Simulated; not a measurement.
# C₂H₈AlNO: a spread of methods and bases, part 2 of 2

Gaussian basis; the settings change from run to run. Earlier steps stand in the parts before.

**9. PBE/ANO-RCC-VTZP**

This run has atoms shaken by 0.15 Å.

File in.yaml:

```yaml
crystal:
  periodic: [false, false, false]
  atoms:
    - {symbol: C, position_ang: [-1.307172, 0.434144, -1.873171]}
    - {symbol: O, position_ang: [-1.108975, -0.412333, -0.669493]}
    - {symbol: Al, position_ang: [0.144852, -0.262068, 0.721427]}
    - {symbol: C, position_ang: [1.513923, 0.933650, 0.704821]}
    - {symbol: N, position_ang: [-0.040526, -1.570655, 1.818296]}
    - {symbol: H, position_ang: [-2.608100, 1.136009, -1.784135]}
    - {symbol: H, position_ang: [-0.706438, 1.192954, -1.816342]}
    - {symbol: H, position_ang: [-1.128956, -0.370539, -2.734212]}
    - {symbol: H, position_ang: [1.128793, 1.796328, 0.240972]}
    - {symbol: H, position_ang: [2.076615, 0.983472, 1.445072]}
    - {symbol: H, position_ang: [2.331971, 0.640739, -0.271000]}
    - {symbol: H, position_ang: [0.796964, -1.793393, 2.511973]}
    - {symbol: H, position_ang: [-0.863731, -1.951115, 1.901311]}
basis:
  gaussian: {orbitals: ANO-RCC-VTZP}
hamiltonian: {xc: {name: PBE}}
output: {forces: true}
```

Started as:

```bash
$ dft run in.yaml --threads 4 --pin off --events-out ev --progress --plain --max-ram 10444MiB
```

The program printed, shortened:

```text
Functional definition: PBE
  name "PBE"
  cite "Perdew, Burke & Ernzerhof, Phys. Rev. Lett. 77, 3865 (1996) doi:10.1103/PhysRevLett.77.3865"
  parent pbe
[...]
1706 factors; their error is unknown
[...]
mean field -12344.02867972 eV, -453.6346868965 hartree, gradient 3.0e-5 eV, S^2 0.000000; 0 other end points of the search recorded, 0 dependent functions left out
[...]
reference -12344.02877300 eV, -453.6346903245 hartree; 24, 24 occupied and 242, 242 virtual orbitals, 1706 factors
Total energy: -12344.02877300 eV, -453.6346903245 hartree
Relativity: scalar
Atom 0 at    -1.307172     0.434144    -1.873171 Å, force    -5.619240    -5.569418     1.264970 eV/Å
Atom 1 at    -1.108975    -0.412333    -0.669493 Å, force     0.811399     1.369066     0.368617 eV/Å
Atom 2 at     0.144852    -0.262068     0.721427 Å, force    -2.793650    -0.869578    -3.106520 eV/Å
Atom 3 at     1.513923     0.933650     0.704821 Å, force    -0.763097    -1.441514    -9.514787 eV/Å
Atom 4 at    -0.040526    -1.570655     1.818296 Å, force     7.851340     1.735809     1.720290 eV/Å
Atom 5 at    -2.608100     1.136009    -1.784135 Å, force     3.312250    -2.300719    -0.619513 eV/Å
Atom 6 at    -0.706438     1.192954    -1.816342 Å, force     3.804562     4.501348    -0.345493 eV/Å
Atom 7 at    -1.128956    -0.370539    -2.734212 Å, force    -0.865100     2.267301     1.123244 eV/Å
Atom 8 at     1.128793     1.796328     0.240972 Å, force    -0.336115     1.936810     0.040866 eV/Å
Atom 9 at     2.076615     0.983472     1.445072 Å, force     5.011327     1.194382     6.908403 eV/Å
Atom 10 at     2.331971     0.640739    -0.271000 Å, force    -2.140634     0.321477     2.523201 eV/Å
Atom 11 at     0.796964    -1.793393     2.511973 Å, force    -2.952674     0.233672    -1.647559 eV/Å
Atom 12 at    -0.863731    -1.951115     1.901311 Å, force    -5.320367    -3.378636     1.284281 eV/Å
Dipole moment:     0.393215     0.164613     0.285347 e Å
```

Wall time 7.5 s (4 threads of Arm Neoverse V1, shared host); peak memory 0.53 GiB.

Largest force 9.654 eV/Å, dipole 2.46 D.

**10. wPBEh/aug-cc-pVTZ**

Set apart from the defaults: atoms shaken by 0.03 Å.

File in.yaml:

```yaml
crystal:
  periodic: [false, false, false]
  atoms:
    - {symbol: C, position_ang: [-1.369133, 0.307069, -1.756508]}
    - {symbol: O, position_ang: [-1.074034, -0.377816, -0.615947]}
    - {symbol: Al, position_ang: [0.059658, -0.437773, 0.523352]}
    - {symbol: C, position_ang: [1.567942, 0.887005, 0.464451]}
    - {symbol: N, position_ang: [-0.009898, -1.560979, 1.855720]}
    - {symbol: H, position_ang: [-2.376319, 0.783285, -1.657767]}
    - {symbol: H, position_ang: [-0.674596, 1.072964, -1.950439]}
    - {symbol: H, position_ang: [-1.322880, -0.365364, -2.647683]}
    - {symbol: H, position_ang: [1.145099, 1.915157, 0.540580]}
    - {symbol: H, position_ang: [2.242475, 0.803641, 1.312760]}
    - {symbol: H, position_ang: [2.091271, 0.789328, -0.444262]}
    - {symbol: H, position_ang: [0.615445, -1.694399, 2.623497]}
    - {symbol: H, position_ang: [-0.775258, -2.275761, 1.894602]}
basis:
  gaussian: {orbitals: aug-cc-pVTZ}
hamiltonian: {xc: {name: wPBEh}}
```

Launched as before.

The program printed, shortened:

```text
Functional definition: wPBEh
  name "wPBEh"
  cite "Heyd, Scuseria & Ernzerhof, J. Chem. Phys. 118, 8207 (2003) doi:10.1063/1.1564060"
  cite "Krukau, Vydrov, Izmaylov & Scuseria, J. Chem. Phys. 125, 224106 (2006) doi:10.1063/1.2404663"
  cite "Heyd & Scuseria, J. Chem. Phys. 120, 7274 (2004) doi:10.1063/1.1668634"
  cite "Ernzerhof & Perdew, J. Chem. Phys. 109, 3313 (1998) doi:10.1063/1.476928"
  cite "Perdew, Burke & Ernzerhof, Phys. Rev. Lett. 77, 3865 (1996) doi:10.1103/PhysRevLett.77.3865"
  parent pbe
[...]
1685 factors; their error is unknown
181 factors; integrals over basis functions are off by at most 1.4e-6 eV
[...]
mean field -12334.33353275 eV, -453.2783968169 hartree, gradient 5.3e-5 eV, S^2 0.000000; 0 other end points of the search recorded, 0 dependent functions left out
reference -12334.33360240 eV, -453.2783993765 hartree; 24, 24 occupied and 394, 394 virtual orbitals, 1685 factors
Total energy: -12334.33360240 eV, -453.2783993765 hartree
```

Run time: 8 s. Hardware: 4 threads of Arm Neoverse V1, shared host; peak memory 1.3 GiB.

**11. All runs side by side**

| level | charge | multiplicity | geometry | functions | energy (eV) | time |
| --- | --- | --- | --- | --- | --- | --- |
| SVWN5/def2-TZVPD | 0 | 1 | shaken, point charge | 266 | -12236.702 | 4.3 s |
| HF/def2-TZVPD | 0 | 3 | shaken | 266 | -12287.156 | 57 s |
| PBE0/pcseg-2 | 0 | 1 | relaxed | 266 | -12347.781 | 2.6 s |
| CAM-B3LYP/ANO-RCC-VTZP | 0 | 1 | relaxed | 266 | -12356.971 | 17 s |
| HF/def2-SVPD | 0 | 3 | shaken | 171 | -12273.433 | 9 s |
| B2GP-PLYP/6-31G* | 1 | 2 | shaken | 95 | -12318.274 | 2.3 s |
| B2GP-PLYP/cc-pVDZ | 0 | 3 | relaxed | 114 | -12322.988 | 9.5 s |
| PBE/ANO-RCC-VTZP | 0 | 1 | shaken | 266 | -12344.029 | 7.5 s |
| wPBEh/aug-cc-pVTZ | 0 | 1 | shaken | 418 | -12334.334 | 8 s |

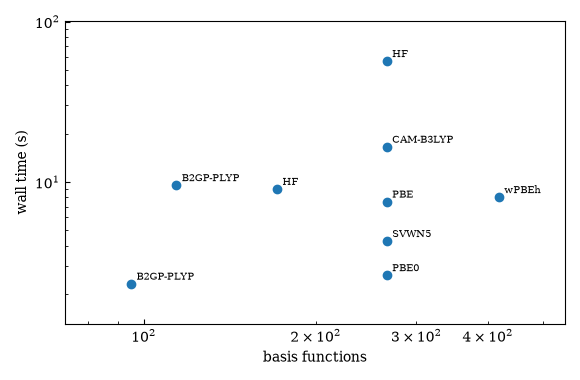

Wall time against the number of basis functions (shared host).

**12. Outcome**

What follows sums up all 2 parts.

```
                                         quantity                    value
                                             runs                        9
                                         quickest  B2GP-PLYP/6-31G*, 2.3 s
                                          slowest      HF/def2-TZVPD, 57 s
spread of total energies, same state and geometry                   9.2 eV
```

What this shows: HF/def2-TZVPD took 24 times as long as B2GP-PLYP/6-31G*. The jobs differ in tasks and options as well as level. The totals spread over 9 eV; they can't be compared across methods or bases. At the PBE0-D4/def2-TZVP geometry and in the same state, the sound runs without point charges leave forces up to 0.34 eV/Å (CAM-B3LYP/ANO-RCC-VTZP), against 9.7 eV/Å where the atoms were moved.
